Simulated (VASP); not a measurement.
# EuZn2P2: the band gap up a ladder of functionals, part 2 of 8

Wanted: bands and gap of EuZn2P2 from one functional after another. The start is a computed cell from the Materials Project.

VASP 6.6.1, plane waves and PAW; the level of theory is named at each step.

So far, gap on the k-mesh (eV): step 2 (magnetic order: ferromagnetic) 0.0910.

### 3. Magnetic order: antiferromagnetic, q = (0, 0, 1/2)

This step: PBEsol, DFT+U (Eu f 6 eV), spin-polarised from an antiferromagnetic start; plane waves and PAW (Eu, Zn, P) (VASP 6.6.1).

System of this step: EuZn2P2. Symmetry: P-3m1, No. 164, trigonal system. The conventional cell has a = 4.064 Å, b = 4.064 Å, c = 6.911 Å, α = 90.00°, β = 90.00°, γ = 120.00°. Nearest to Eu lie 6 P at 3.00 Å. Zn has 4 P at 2.44 to 2.51 Å nearest. P has 4 Zn at 2.44 to 2.51 Å and 3 Eu at 3.00 Å nearest. Farther neighbours are not listed.

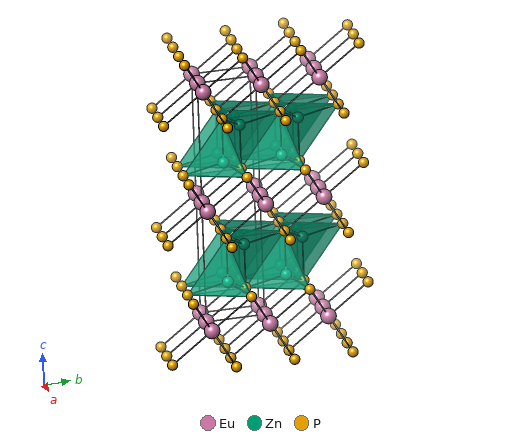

The cell of this step (europium pink, zinc teal, phosphorus orange). 2×2×1 cells are drawn. Some periodic images of atoms are drawn too.

Next, a pattern with opposite moments, which needs a doubled cell; q is given in the reciprocal vectors of the primitive cell.

INCAR reads:

```
SYSTEM = EuZn2P2
PREC = Accurate
ENCUT = 450
EDIFF = 1E-06
NELM = 150
ISMEAR = -1
SIGMA = 0.05
LREAL = .FALSE.
ALGO = Normal
GGA = PS
NBANDS = 68
ISPIN = 2
MAGMOM = 7 -7 0 0 0 0 0 0 0 0
LDAU = .TRUE.
LDAUTYPE = 2
LDAUL = 3 -1 -1
LDAUU = 6 0 0
LDAUJ = 0 0 0
LDAUPRINT = 1
LASPH = .TRUE.
LMAXMIX = 6
AMIX = 0.2
BMIX = 1E-04
AMIX_MAG = 0.8
BMIX_MAG = 1E-04
LORBIT = 11
LWAVE = .FALSE.
LCHARG = .FALSE.
KPAR = 8
ISIF = 2
```

POSCAR reads:

```
EuZn2P2
1.0
    4.0641881185      0.0000000000      0.0000000000
   -2.0320940593      3.5196901564      0.0000000000
    0.0000000000      0.0000000000     13.8214540800
Eu Zn P
2 4 4
Direct
    0.0000000000      0.0000000000      0.0000000000
    0.0000000000      0.0000000000      0.5000000000
    0.6666666700      0.3333333300      0.1829707150
    0.6666666700      0.3333333300      0.6829707150
    0.3333333300      0.6666666700      0.3170292850
    0.3333333300      0.6666666700      0.8170292850
    0.6666666700      0.3333333300      0.3648830900
    0.6666666700      0.3333333300      0.8648830900
    0.3333333300      0.6666666700      0.1351169100
    0.3333333300      0.6666666700      0.6351169100
```

KPOINTS reads:

```
Automatic mesh
0
Gamma
6 6 2
0 0 0
```

PAW data sets: Eu, Zn and P (PBE family, release 64).

On the command line:

```console
> mpirun -np 8 vasp_std
```

What it wrote:

```text
[banner, memory and clock lines left out]
running    8 mpi-ranks, on    1 nodes
 distrk:  each k-point on    1 cores,    8 groups
 distr:  one band on    1 cores,    1 groups

 POSCAR found type information on POSCAR EuZnP
 POSCAR found :  3 types and      10 ions
 [... a notice as in an earlier step ...]

 [... a notice as in an earlier step ...]

 LDA part: xc-table for (Slater+PW92), standard interpolation
 POSCAR, INCAR and KPOINTS ok, starting setup
 FFT: planning ... GRIDC
 FFT: planning ... GRID_SOFT
 FFT: planning ... GRID
 WAVECAR not read
 entering main loop
       N       E                     dE             d eps       ncg     rms          rms(c)
DAV:   1     0.813642355735E+03    0.81364E+03   -0.36775E+04  5760   0.482E+03
DAV:   2     0.177858011259E+03   -0.63578E+03   -0.56108E+03  4848   0.602E+02
DAV:   3    -0.187811664531E+02   -0.19664E+03   -0.18775E+03  4768   0.239E+02
DAV:   4    -0.449658765235E+02   -0.26185E+02   -0.25829E+02  6240   0.908E+01
DAV:   5    -0.490175437888E+02   -0.40517E+01   -0.40369E+01  7496   0.309E+01    0.800E+01
DAV:   6    -0.582891621891E+02   -0.92716E+01   -0.13711E+01  6820   0.466E+01    0.385E+01
DAV:   7    -0.586171029154E+02   -0.32794E+00   -0.54325E+00  7360   0.264E+01    0.223E+01
DAV:   8    -0.585100184909E+02    0.10708E+00   -0.98666E-01  7272   0.109E+01    0.153E+01
DAV:   9    -0.584625569218E+02    0.47462E-01   -0.33714E-01  7040   0.994E+00    0.906E+00
DAV:  10    -0.584909355126E+02   -0.28379E-01   -0.28306E-01  6768   0.364E+00    0.468E+00
DAV:  11    -0.584831564293E+02    0.77791E-02   -0.60772E-02  7456   0.244E+00    0.445E+00
DAV:  12    -0.584851819730E+02   -0.20255E-02   -0.29370E-02  6184   0.561E-01    0.328E+00
DAV:  13    -0.584831660838E+02    0.20159E-02   -0.14819E-02  7288   0.106E+00    0.346E+00
DAV:  14    -0.584831246513E+02    0.41433E-04   -0.79236E-03  6464   0.391E-01    0.227E+00
DAV:  15    -0.584832878459E+02   -0.16319E-03   -0.21731E-03  7156   0.357E-01    0.596E-01
DAV:  16    -0.584833653454E+02   -0.77500E-04   -0.78580E-04  6080   0.117E-01    0.290E-01
DAV:  17    -0.584833818342E+02   -0.16489E-04   -0.30883E-04  7144   0.121E-01    0.145E-01
DAV:  18    -0.584833771096E+02    0.47246E-05   -0.14493E-04  6168   0.630E-02    0.116E-01
DAV:  19    -0.584833835571E+02   -0.64475E-05   -0.66611E-05  6776   0.460E-02    0.667E-02
DAV:  20    -0.584833844968E+02   -0.93965E-06   -0.16644E-05  4224   0.212E-02    0.455E-02
DAV:  21    -0.584833844077E+02    0.89029E-07   -0.47656E-06  3812   0.254E-02
   1 F= -.58483384E+02 E0= -.58482350E+02  d E =-.206867E-02  mag=    -0.0000
```

Wall time 73 s (8 MPI ranks of AMD EPYC 9R45, shared host); peak memory 3.8 GiB; 9.6 min of CPU time.

From OUTCAR (step 3):

```text
  LATTYP: Found a hexagonal cell.
 ALAT       =     4.0641881185
 C/A-ratio  =     3.4007909272

The static configuration has the point symmetry D_3d.

 Found     14 irreducible k-points:

   k-points           NKPTS =     14   k-points in BZ     NKDIM =     14   number of bands    NBANDS=     68

   dimension x,y,z NGX =    28 NGY =   28 NGZ =   96
   dimension x,y,z NGXF=    56 NGYF=   56 NGZF=  192

   ENCUT  =  450.0 eV  33.07 Ry    5.75 a.u.   7.03  7.03 23.91*2*pi/ulx,y,z

   NELECT =     102.0000    total number of electrons

atom =   1  type =  1  l = 3

 onsite density matrix

spin component  1

  0.9691  0.0000  0.0000 -0.0004  0.0000  0.0000  0.0000
  0.0000  0.9716  0.0000  0.0000  0.0040  0.0000  0.0000
  0.0000  0.0000  0.9691  0.0000 -0.0000  0.0040 -0.0000
 -0.0004  0.0000  0.0000  0.9747  0.0000  0.0000  0.0000
  0.0000  0.0040 -0.0000  0.0000  0.9691 -0.0000  0.0000
  0.0000  0.0000  0.0040  0.0000 -0.0000  0.9716 -0.0000
  0.0000  0.0000 -0.0000  0.0000  0.0000 -0.0000  0.9739

spin component  2

  0.0013  0.0000  0.0000  0.0010  0.0000  0.0000 -0.0000
  0.0000  0.0027 -0.0000  0.0000 -0.0004 -0.0000 -0.0000
  0.0000 -0.0000  0.0013  0.0000 -0.0000 -0.0004 -0.0000
  0.0010  0.0000  0.0000  0.0012  0.0000  0.0000 -0.0000
  0.0000 -0.0004 -0.0000  0.0000  0.0013  0.0000  0.0000
  0.0000 -0.0000 -0.0004  0.0000  0.0000  0.0027  0.0000
 -0.0000 -0.0000 -0.0000 -0.0000  0.0000  0.0000  0.0007

 occupancies and eigenvectors

  o =  0.0002  v =  0.0000  0.0000  0.0000  0.0000  0.0000  0.0000  0.0000  0.6866  0.0000 -0.0000 -0.7271 -0.0000  0.0000 -0.0000      0.0000  0.0000  0.0000  0.0000  0.0000  0.0000  0.0000  0.0000  0.0000  0.0000  0.0000  0.0000  0.0000  0.0000
  o =  0.0007  v =  0.0000  0.0000  0.0000  0.0000  0.0000  0.0000  0.0000  0.0000 -0.0000  0.0000  0.0000 -0.0000  0.0000  1.0000      0.0000  0.0000  0.0000  0.0000  0.0000  0.0000  0.0000  0.0000  0.0000  0.0000  0.0000  0.0000  0.0000  0.0000
  o =  0.0012  v =  0.0000  0.0000  0.0000  0.0000  0.0000  0.0000  0.0000 -0.0000  0.2319  0.5384 -0.0000  0.7948  0.1571 -0.0000      0.0000  0.0000  0.0000  0.0000  0.0000  0.0000  0.0000  0.0000  0.0000  0.0000  0.0000  0.0000  0.0000  0.0000
  o =  0.0012  v =  0.0000  0.0000  0.0000  0.0000  0.0000  0.0000  0.0000 -0.0000  0.1571 -0.7948 -0.0000  0.5384 -0.2319  0.0000      0.0000  0.0000  0.0000  0.0000  0.0000  0.0000  0.0000  0.0000  0.0000  0.0000  0.0000  0.0000  0.0000  0.0000
  o =  0.0023  v =  0.0000  0.0000  0.0000  0.0000  0.0000  0.0000  0.0000  0.7271 -0.0000  0.0000  0.6866  0.0000 -0.0000 -0.0000      0.0000  0.0000  0.0000  0.0000  0.0000  0.0000  0.0000  0.0000  0.0000  0.0000  0.0000  0.0000  0.0000  0.0000
  o =  0.0028  v =  0.0000  0.0000  0.0000  0.0000  0.0000  0.0000  0.0000 -0.0000 -0.7732  0.1660 -0.0000  0.2256 -0.5689 -0.0000      0.0000  0.0000  0.0000  0.0000  0.0000  0.0000  0.0000  0.0000  0.0000  0.0000  0.0000  0.0000  0.0000  0.0000
  o =  0.0028  v =  0.0000  0.0000  0.0000  0.0000  0.0000  0.0000  0.0000  0.0000  0.5689  0.2256  0.0000 -0.1660 -0.7732 -0.0000      0.0000  0.0000  0.0000  0.0000  0.0000  0.0000  0.0000  0.0000  0.0000  0.0000  0.0000  0.0000  0.0000  0.0000
  o =  0.9661  v = -0.0000 -0.4933  0.4498  0.0000  0.6658 -0.3333  0.0000  0.0000  0.0000  0.0000  0.0000  0.0000  0.0000  0.0000      0.0000  0.0000  0.0000  0.0000  0.0000  0.0000  0.0000  0.0000  0.0000  0.0000  0.0000  0.0000  0.0000  0.0000
  o =  0.9661  v =  0.0000  0.3333  0.6658 -0.0000 -0.4498 -0.4933  0.0000  0.0000  0.0000  0.0000  0.0000  0.0000  0.0000  0.0000      0.0000  0.0000  0.0000  0.0000  0.0000  0.0000  0.0000  0.0000  0.0000  0.0000  0.0000  0.0000  0.0000  0.0000
  o =  0.9690  v =  0.9980 -0.0000  0.0000  0.0628  0.0000 -0.0000 -0.0000  0.0000  0.0000  0.0000  0.0000  0.0000  0.0000  0.0000      0.0000  0.0000  0.0000  0.0000  0.0000  0.0000  0.0000  0.0000  0.0000  0.0000  0.0000  0.0000  0.0000  0.0000
  o =  0.9739  v = -0.0000  0.0000 -0.0000 -0.0000  0.0000 -0.0000 -1.0000  0.0000  0.0000  0.0000  0.0000  0.0000  0.0000  0.0000      0.0000  0.0000  0.0000  0.0000  0.0000  0.0000  0.0000  0.0000  0.0000  0.0000  0.0000  0.0000  0.0000  0.0000
  o =  0.9746  v =  0.0000  0.6658  0.3333 -0.0000  0.4933  0.4498 -0.0000  0.0000  0.0000  0.0000  0.0000  0.0000  0.0000  0.0000      0.0000  0.0000  0.0000  0.0000  0.0000  0.0000  0.0000  0.0000  0.0000  0.0000  0.0000  0.0000  0.0000  0.0000
  o =  0.9746  v = -0.0000 -0.4498  0.4933  0.0000 -0.3333  0.6658 -0.0000  0.0000  0.0000  0.0000  0.0000  0.0000  0.0000  0.0000      0.0000  0.0000  0.0000  0.0000  0.0000  0.0000  0.0000  0.0000  0.0000  0.0000  0.0000  0.0000  0.0000  0.0000
  o =  0.9747  v = -0.0628  0.0000  0.0000  0.9980  0.0000  0.0000  0.0000  0.0000  0.0000  0.0000  0.0000  0.0000  0.0000  0.0000      0.0000  0.0000  0.0000  0.0000  0.0000  0.0000  0.0000  0.0000  0.0000  0.0000  0.0000  0.0000  0.0000  0.0000

atom =   2  type =  1  l = 3

 onsite density matrix

spin component  1

spin component  2

 occupancies and eigenvectors

  o =  0.0002  v =  0.6866  0.0000 -0.0000 -0.7271 -0.0000  0.0000 -0.0000  0.0000  0.0000  0.0000  0.0000  0.0000  0.0000  0.0000      0.0000  0.0000  0.0000  0.0000  0.0000  0.0000  0.0000  0.0000  0.0000  0.0000  0.0000  0.0000  0.0000  0.0000
[...]
o =  0.9739  v =  0.0000  0.0000  0.0000  0.0000  0.0000  0.0000  0.0000 -0.0000  0.0000 -0.0000 -0.0000  0.0000 -0.0000 -1.0000      0.0000  0.0000  0.0000  0.0000  0.0000  0.0000  0.0000  0.0000  0.0000  0.0000  0.0000  0.0000  0.0000  0.0000
  o =  0.9746  v =  0.0000  0.0000  0.0000  0.0000  0.0000  0.0000  0.0000  0.0000  0.6658  0.3333 -0.0000  0.4933  0.4498 -0.0000      0.0000  0.0000  0.0000  0.0000  0.0000  0.0000  0.0000  0.0000  0.0000  0.0000  0.0000  0.0000  0.0000  0.0000
  o =  0.9746  v =  0.0000  0.0000  0.0000  0.0000  0.0000  0.0000  0.0000 -0.0000 -0.4498  0.4933  0.0000 -0.3333  0.6658 -0.0000      0.0000  0.0000  0.0000  0.0000  0.0000  0.0000  0.0000  0.0000  0.0000  0.0000  0.0000  0.0000  0.0000  0.0000
  o =  0.9747  v =  0.0000  0.0000  0.0000  0.0000  0.0000  0.0000  0.0000 -0.0628  0.0000  0.0000  0.9980  0.0000  0.0000  0.0000      0.0000  0.0000  0.0000  0.0000  0.0000  0.0000  0.0000  0.0000  0.0000  0.0000  0.0000  0.0000  0.0000  0.0000

 E-fermi :   4.1849

 spin component 1
 k-point     1 :       0.0000    0.0000    0.0000
  band No.  band energies     occupation
    ...
     47       3.2082      1.00000
     48       3.2082      1.00000
     49       4.0082      0.97165
     50       4.0582      0.92643
     51       4.0582      0.92643
     52       4.5673      0.00048
     53       4.7408      0.00001
     54       5.3237      0.00000
     55       5.8467      0.00000
     56       6.0360      0.00000
    ...

 k-point     2 :       0.1667    0.0000    0.0000
  band No.  band energies     occupation
    ...
     47       3.0483      1.00000
     48       3.1837      1.00000
     49       3.1990      1.00000
     50       3.5408      1.00000
     51       3.5641      1.00000
     52       5.2865      0.00000
     53       5.4742      0.00000
     54       5.8442      0.00000
     55       6.4562      0.00000
     56       6.7853      0.00000
    ...

 k-point     3 :       0.3333   -0.0000    0.0000
  band No.  band energies     occupation
    ...
     47       3.0576      1.00000
     48       3.0698      1.00000
     49       3.0768      1.00000
     50       3.2230      1.00000
     51       3.3835      1.00000
     52       4.6650      0.00007
     53       5.0430      0.00000
     54       6.0167      0.00000
     55       6.3045      0.00000
     56       6.6787      0.00000
    ...

 k-point     4 :       0.5000    0.0000    0.0000
  band No.  band energies     occupation
    ...
     47       3.0400      1.00000
     48       3.0416      1.00000
     49       3.0743      1.00000
     50       3.3694      1.00000
     51       3.3698      1.00000
     52       4.3324      0.04976
     53       4.6597      0.00008
     54       5.5884      0.00000
     55       6.4207      0.00000
     56       6.7789      0.00000
    ...

  Total       -2.0019816     -2.0019816     -1.5216714      0.0000000      0.0000000     -0.0000000
  in kB      -16.2232811    -16.2232811    -12.3310337      0.0000000      0.0000000     -0.0000000
  external PRESSURE =     -14.9258653 kB  Pullay stress =       0.0000000 kB

  energy-cutoff  :      450.00
  volume of cell :      197.71
      direct lattice vectors                 reciprocal lattice vectors
     4.064188118  0.000000000  0.000000000     0.246051603  0.142057959  0.000000000
    -2.032094059  3.519690156  0.000000000     0.000000000  0.284115918  0.000000000
     0.000000000  0.000000000 13.821454080     0.000000000  0.000000000  0.072351288

 POSITION                                       TOTAL-FORCE (eV/Angst)
 -----------------------------------------------------------------------------------
      0.00000      0.00000      0.00000        -0.000000     -0.000000     -0.000000
      0.00000      0.00000      6.91073        -0.000000     -0.000000     -0.000000
      2.03209      1.17323      2.52892        -0.000000      0.000000      0.053778
      2.03209      1.17323      9.43965         0.000000      0.000000      0.053778
     -0.00000      2.34646      4.38181         0.000000     -0.000000     -0.053778
     -0.00000      2.34646     11.29253        -0.000000      0.000000     -0.053778
      2.03209      1.17323      5.04321         0.000000      0.000000     -0.005858
      2.03209      1.17323     11.95394         0.000000      0.000000     -0.005858
     -0.00000      2.34646      1.86751        -0.000000     -0.000000      0.005858
     -0.00000      2.34646      8.77824        -0.000000     -0.000000      0.005858
 -----------------------------------------------------------------------------------
    total drift:                                0.000000      0.000000      0.000000

  FREE ENERGIE OF THE ION-ELECTRON SYSTEM (eV)
  ---------------------------------------------------
  free  energy   TOTEN  =       -58.4833844077 eV

  energy  without entropy=      -58.4813157410  energy(sigma->0) =      -58.48235007

 total charge
# of ion       s       p       d       f       tot
--------------------------------------------------
    1        2.030   5.746   0.316   6.802  14.893
    2        2.030   5.746   0.316   6.802  14.893
    3        0.548   0.491   9.758   0.000  10.797
    4        0.548   0.491   9.758   0.000  10.797
    5        0.548   0.491   9.758   0.000  10.797
    6        0.548   0.491   9.758   0.000  10.797
    7        1.015   1.505   0.000   0.000   2.520
    8        1.015   1.505   0.000   0.000   2.520
    9        1.015   1.505   0.000   0.000   2.520
   10        1.015   1.505   0.000   0.000   2.520
--------------------------------------------------
tot         10.311  19.476  39.664  13.603  83.055

 magnetization (x)
# of ion       s       p       d       f       tot
--------------------------------------------------
    1       -0.011  -0.100   0.060   6.781   6.729
    2        0.011   0.100  -0.060  -6.781  -6.729
    3       -0.004  -0.001   0.000   0.000  -0.004
    4        0.004   0.001  -0.000   0.000   0.004
    5        0.004   0.001  -0.000   0.000   0.004
    6       -0.004  -0.001   0.000   0.000  -0.004
    7        0.005   0.012   0.000   0.000   0.017
    8       -0.005  -0.012   0.000   0.000  -0.017
    9       -0.005  -0.012   0.000   0.000  -0.017
   10        0.005   0.012   0.000   0.000   0.017
--------------------------------------------------
tot          0.000   0.000  -0.000   0.000  -0.000

[... 1 part as in an earlier step ...]

[... 6 further parts left out ...]
```

This step gave:

```yaml
scf_cycles: 21
electrons: 102
bands: 68
irreducible_k_points: 14
free_energy_toten: -58.4834 eV
energy_at_zero_smearing: -58.4824 eV
fermi_energy: 4.185 eV
pressure: -1.493 GPa
least_direct_gap_at_k: 0, 0, 0
gap_on_the_k_mesh: 0.2742 eV
least_direct_gap_on_the_k_mesh: 0.5091 eV
```

Spin moment in the PAW sphere by atom:

```tsv
atom	spin moment in the PAW sphere (μB)
Eu1	6.73
Eu2	-6.73
Zn3	0.00
Zn4	0.00
Zn5	0.00
Zn6	0.00
P7	0.02
P8	-0.02
P9	-0.02
P10	0.02
```

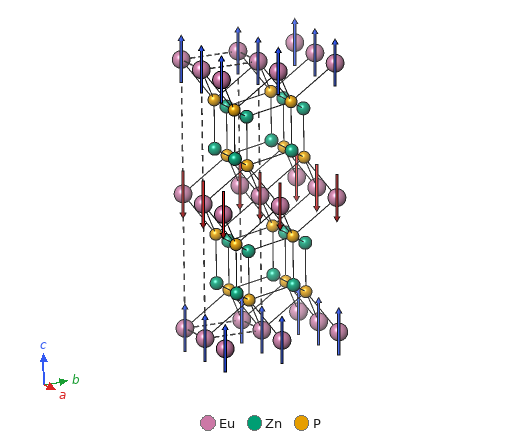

Spin moment in the PAW sphere as arrows, the longest 6.73 μB. Up and down stand for the sign. Arrows give size and sign along the axis of quantisation, drawn up and down the page. The two directions have two colours. Bonds to atoms that aren't drawn are left out. 2×2×1 cells are drawn. Some periodic images of atoms are drawn too.

Force by atom:

```tsv
atom	x (eV/Å)	y (eV/Å)	z (eV/Å)	size
Eu1	0.0000	0.0000	0.0000	0.0000
Eu2	0.0000	0.0000	0.0000	0.0000
Zn3	0.0000	0.0000	0.0538	0.0538
Zn4	0.0000	0.0000	0.0538	0.0538
Zn5	0.0000	0.0000	-0.0538	0.0538
Zn6	0.0000	0.0000	-0.0538	0.0538
P7	0.0000	0.0000	-0.0059	0.0059
P8	0.0000	0.0000	-0.0059	0.0059
P9	0.0000	0.0000	0.0059	0.0059
P10	0.0000	0.0000	0.0059	0.0059
```

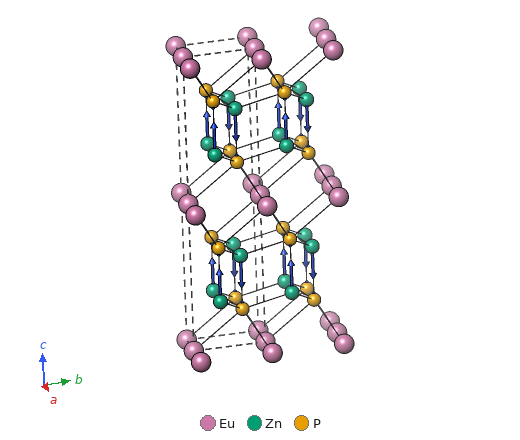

Force as arrows, the longest 0.0538 eV/Å. Bonds to atoms that aren't drawn are left out. 2×2×1 cells are drawn. Some periodic images of atoms are drawn too.

The energy lies -0.0 meV an atom from the first pattern. The run ends antiferromagnetic with a largest moment of 6.73 μB, and the mesh shows a gap of 0.27 eV.

[end of part 2 of 8]

[Lines on the potential files, build, host, timing and source positions are cut from VASP's logs without a mark.]

[Logs are printed without paths, hosts, clocks, repeated set-up lines and the standing remarks that a program may print on its own settings, such as how far it seeks lower states.]

[Hosts, paths, dates, database ids (printed as entryN), source tags and the programs' standing remarks are cut or masked in the printed files.]

[A measured line is paired with the nearest computed mode of its activity, which favours agreement.]

[In band tables of VASP the shares of atoms and orbitals are scaled to a sum of 1 inside the atoms' spheres.]
